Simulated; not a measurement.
## GaNi: single-point calculation

The run: single-point calculation of GaNi (4 atoms in the cell). Method and program: DFT, r2SCAN, PAW with the program's default frozen-core files, scalar-relativistic, no spin polarisation.

The structure derives from an entry of the Crystallography Open Database. It belongs to a series of runs on one base structure; here: no spin polarisation, PAW files. Figures and captions count atoms from 1; the log counts them from 0 in places.

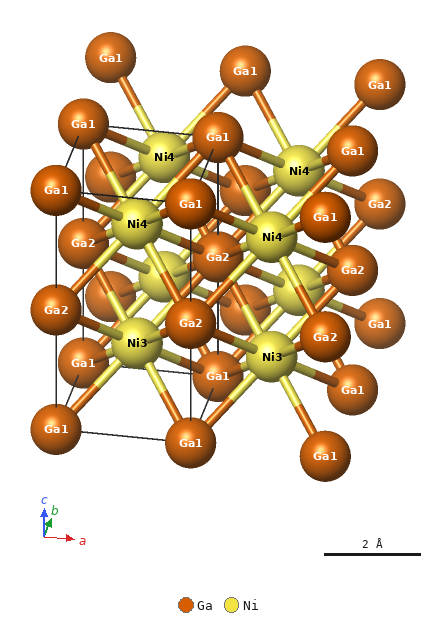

Figure 1. The structure (ball-and-stick view of the cell of the calculation, repeated 2 × 2 × 1, seen at an oblique angle; atoms are numbered from 1 in the order of the input). Near neighbours in the crystal (not all of them lie inside the picture): Ga has 8 Ni at 2.50 Å; Ni has 8 Ga at 2.50 Å.

## The input
```yaml
crystal:
  lattice:
    - [2.886, 0.0, 0.0]
    - [0.0, 2.886, 0.0]
    - [0.0, 0.0, 5.772]
  atoms:
    - { symbol: Ga, position: [0.0, 0.0, 0.0] }
    - { symbol: Ga, position: [0.0, 0.0, 0.5] }
    - { symbol: Ni, position: [0.5, 0.5, 0.25] }
    - { symbol: Ni, position: [0.5, 0.5, 0.75] }
kpoints:
  mp_grid: { grid: [10, 10, 5] }
scf:
  occupations: { method: fermi_dirac, width: 0.05 }
  lower_state_search: "off"
hamiltonian:
  xc: r2scan
  pseudopotentials: { kind: paw }
output:
  forces: true
  stress: true
  eigenvalues: true
```

Run as:
```bash
dft run input.yaml --threads 2 --pin off --max-ram 6144MiB --backend cpu --events-out ev --progress --plain --runs-dir out
```

## Log
```
Engine: dft, x86_64-unknown-linux-gnu
Pseudopotentials: kind: paw
Pseudopotential: Ga, paw, valence charge 13, recommended cutoff 500 eV (meta_gga), Ga.paw
Pseudopotential: Ni, paw, valence charge 18, recommended cutoff 500 eV (meta_gga), Ni.paw
Functional definition: r2SCAN
  parameter k0 = 0.174
  parameter k1 = 0.065
  parameter a1 = 4.9479
  exchange = r2scan_x(k0 = k0, k1 = k1, a1 = a1)
  correlation = r2scan_c
Crystal: 4 atoms, lattice volume = 48.075 Å³
Basis set: ecut = 500 eV, 1229 PW (Γ), exchange–correlation on 96×96×180 points (64 copies of the dense FFT grid, shifted against one another)
Bands: 38, of which v1, the nominal top of the filled ones, is band 31 counted from 1 (30 counted from 0)
Symmetry: 32 space group operations
Space group: Pm-3m (ITA 221), of the structure as read, at distance tolerance 3.6e-5 Å
k-points: 63 of 500
Non-local potential: Ga, projectors of the file, l = 0: 2, l = 1: 2, l = 2: 3, l = 3: 1
Non-local potential: Ni, projectors of the file, l = 0: 3, l = 1: 2, l = 2: 3, l = 3: 1
PAW form: soft (Blöchl's): semilocal exchange-correlation on the pseudo side does not see the compensation charge
PAW frozen core: Ga, regenerated for the run's functional (the file was generated under x = pbe(κ = 0.804, μ = 0.2195149727645171), c = pbe(β = 0.06672455060314922))
PAW frozen core: Ni, regenerated for the run's functional (the file was generated under x = pbe(κ = 0.804, μ = 0.2195149727645171), c = pbe(β = 0.06672455060314922))
PAW one-centre angular grid: Ga, 590 points (default); XC on 160 Gauss nodes
PAW one-centre angular grid: Ni, 590 points (default); XC on 160 Gauss nodes
Initial density: superposition of atomic densities (neutral atoms: chi_scale 0, normalization atom), corrected by the library's trained network
Initial wavefunctions: pseudopotential atomic-orbital guess
Functional: x = r2scan, c = r2scan; τ floored in thin density (d = 2e-4 eV/Å³)
SCF iter   1: F=-19272.435295 eV  HF=-19272.430798 eV  |F-HF|=4.50e-3  |Δ(HF+E_count)|=         —  Δρ=2.52e-2  dr2=1.92e-1  dr2_τ=1.01e-1  ethr=1.77e-3  ⟨swp⟩=5.4  Hψ=9009  notcnv=0  defer=9
preconditioner: auto → Kerker (q_TF=auto, 2.846 Å⁻¹)  [metal: Δε(μ)=0.014 eV  Ē_g=14.438 eV  σ=0.050 eV  W_gap=0.07  n_scr=16 (ndim 8)  ℏωp=36.3 eV  f_vac=0.000  D(μ)=2.90/eV (n_scr^D=38)]
SCF iter   2: F=-19272.526238 eV  HF=-19272.563006 eV  |F-HF|=3.68e-2  |Δ(HF+E_count)|=   1.32e-1  Δρ=9.90e-3  dr2=1.85e-2  dr2_τ=1.29e-3  ethr=3.09e-4  ⟨swp⟩=3.1  Hψ=5704  notcnv=0  defer=102
SCF iter   3: F=-19272.536163 eV  HF=-19272.558388 eV  |F-HF|=2.22e-2  |Δ(HF+E_count)|=   4.62e-3  Δρ=9.24e-3  dr2=2.88e-2  dr2_τ=7.59e-5  ethr=2.98e-5  ⟨swp⟩=2.7  Hψ=4924  notcnv=0  defer=102
SCF iter   4: F=-19272.553417 eV  HF=-19272.555010 eV  |F-HF|=1.59e-3  |Δ(HF+E_count)|=   3.38e-3  Δρ=2.61e-3  dr2=1.68e-3  dr2_τ=4.02e-5  ethr=2.98e-5  ⟨swp⟩=2.0  Hψ=3412  notcnv=0  defer=102
SCF iter   5: F=-19272.554398 eV  HF=-19272.554495 eV  |F-HF|=9.67e-5  |Δ(HF+E_count)|=   5.15e-4  Δρ=1.49e-3  dr2=4.01e-4  dr2_τ=2.79e-6  ethr=2.72e-6  ⟨swp⟩=2.2  Hψ=4129  notcnv=0  defer=102
SCF iter   6: F=-19272.554540 eV  HF=-19272.554662 eV  |F-HF|=1.22e-4  |Δ(HF+E_count)|=   1.68e-4  Δρ=7.46e-4  dr2=1.67e-4  dr2_τ=9.65e-7  ethr=6.47e-7  ⟨swp⟩=2.4  Hψ=4263  notcnv=0  defer=102
SCF iter   7: F=-19272.554612 eV  HF=-19272.554654 eV  |F-HF|=4.13e-5  |Δ(HF+E_count)|=   8.56e-6  Δρ=4.36e-4  dr2=5.65e-5  dr2_τ=7.13e-7  ethr=2.70e-7  ⟨swp⟩=1.0  Hψ=2601  notcnv=0  defer=102
SCF iter   8: F=-19272.554644 eV  HF=-19272.554646 eV  |F-HF|=2.35e-6  |Δ(HF+E_count)|=   7.36e-6  Δρ=1.12e-4  dr2=3.48e-6  dr2_τ=6.45e-8  ethr=9.11e-8  ⟨swp⟩=2.3  Hψ=3369  notcnv=0  defer=102
SCF iter   9: F=-19272.554646 eV  HF=-19272.554646 eV  |F-HF|=6.13e-9  |Δ(HF+E_count)|=   1.80e-7  Δρ=1.08e-5  dr2=2.79e-8  dr2_τ=1.43e-9  ethr=1.61e-10  ⟨swp⟩=8.5  Hψ=12869  notcnv=0
SCF 1 converged in 9 iterations: F = -19272.554646 eV  dr2 = 2.79e-8
  greatest PAW one-centre occupation: 1.002 electrons in one spin orbital (limit 2), on the Ni atom at site 3 (counted from 0), in its partial waves of l = 1
SCF converged after 9 iterations
Free energy (F): -19272.554646 eV
Harris-Foulkes:  -19272.554646 eV  (|F-HF|=6.13e-9)
Internal energy: -19272.533401 eV  (E = F + TS)
E sigma→0 (E₀):  -19272.544024 eV
Entropy (-TS):   -0.021245 eV (-5.311 meV/atom)
Fermi energy:    16.607751 eV
--- Per-component energies (eV) ---
  E_band       = -590.746823
  E_kinetic    = 804.768296
  E_local      = -10340.756218  (includes V_loc(G=0)·N_el)
  E_nonlocal   = 2147.911782
  E_hartree    = 4563.013857
  E_xc         = -283.583655
  E_vxc        = -355.645968  (∫ρ·V_xc dr)
  E_paw        = -7310.172796  (= ΣΔE_a)
  E_vpaw       = -1997.099431  (= ΣTr[D̂ρ^β])
  E_aug_tail   = 0.000411  (compensation charges beyond the density's cutoff)
  E_vtau       = 24.066807  (kinetic-family band-sum trace: ∫τ·v_τ [+ j·A + Jᵃ·Aᵃ] dr)
  E_ewald      = -8851.808801
  E_core_change = -1.906277  (= ΣΔE_core)
  E_smearing   = -0.021245  (= −TS)
  E_closure    = 0.000000  (closes the sum)
  Σ components = -19272.554646   (vs F -19272.554646, Δ=0.00e0)
--- Forces (eV/Å), atoms counted from 1 ---
  atom   1  Ga    -0.00000000    -0.00000000     0.00000000
  atom   2  Ga    -0.00000000    -0.00000000     0.00000000
  atom   3  Ni     0.00000000     0.00000000     0.00000000
  atom   4  Ni     0.00000000     0.00000000     0.00000000
  max |Σ_I F_I| component: 2.96e-30 eV/Å
--- Stress (GPa, compression-positive) ---
       -1.337113       0.000000       0.000000
        0.000000      -1.337113       0.000000
        0.000000       0.000000      -1.337113
  P = ⅓ Tr σ = -1.3371 GPa (-13.371 kbar)
--- Band table (eV; the first three rows and the last of 63) ---
  k-point 0: bands = ["-90.3008", "-90.2994", "-49.2614", "-49.2373", "-49.2373", "-49.2373", "-49.2354", "-49.2354", "0.7149", "0.7149", "0.7694", "0.9651", "0.9677", "0.9677", "1.0704", "1.0704", "1.0704", "1.0923", "3.7646", "8.1207", "9.1063", "13.5202", "13.5202", "13.7336", "14.2332", "14.2332", "15.1023", "15.1023", "15.1023", "15.1086", "15.8941", "21.7833", "21.7833", "21.7833", "27.3070", "27.3070", "27.3198", "27.3198"]
  k-point 1: bands = ["-90.3007", "-90.2995", "-49.2591", "-49.2396", "-49.2371", "-49.2371", "-49.2356", "-49.2356", "0.7201", "0.7409", "0.7642", "0.9429", "0.9774", "0.9774", "1.0605", "1.0605", "1.0725", "1.0902", "3.9607", "6.8587", "10.5730", "13.4868", "13.5398", "13.7124", "14.3019", "14.3019", "14.9999", "14.9999", "15.1029", "15.1080", "15.9734", "20.2954", "22.1032", "22.1032", "25.9927", "25.9927", "27.3815", "28.1524"]
  k-point 2: bands = ["-90.3003", "-90.2999", "-49.2531", "-49.2456", "-49.2367", "-49.2367", "-49.2361", "-49.2361", "0.7337", "0.7506", "0.8065", "0.8834", "1.0029", "1.0029", "1.0347", "1.0347", "1.0780", "1.0847", "4.5502", "5.5277", "12.2869", "13.2374", "13.5919", "13.6578", "14.4929", "14.4929", "14.7565", "14.7565", "15.1045", "15.1064", "16.4651", "17.9835", "22.9984", "22.9984", "24.3406", "24.3406", "27.5668", "27.8654"]
  k-point 62: bands = ["-90.2974", "-90.2969", "-49.2582", "-49.2582", "-49.2575", "-49.2575", "-49.2487", "-49.2415", "0.7524", "0.7743", "0.8522", "0.8522", "0.9013", "0.9013", "0.9894", "1.1031", "1.2257", "1.2278", "10.7482", "11.2759", "12.2986", "12.2986", "12.5446", "12.5446", "14.1819", "14.7975", "15.5626", "15.5721", "15.9071", "15.9071", "17.1176", "17.1176", "17.8990", "18.0627", "19.1801", "19.4359", "22.7019", "24.8631"]
```

## Results in brief

- outcome: converged
- space group (tolerance 0.01 Å): Pm-3m (221)
- electrons treated: 62
- free energy: −19272.5546 eV
- Fermi energy: 16.608 eV
- pressure: −1.34 GPa
- largest force (length of the vector): under 0.001 eV/Å
- hardware: 2 threads of Intel Xeon @ 2.50GHz (Skylake/Cascade Lake), 16 GiB of memory available, shared host
- wall time: 8.3 s (CPU time 16 s)
- peak memory: 0.59 GiB

## Remarks

The run has no spin polarisation, so a magnetic state may lie lower.
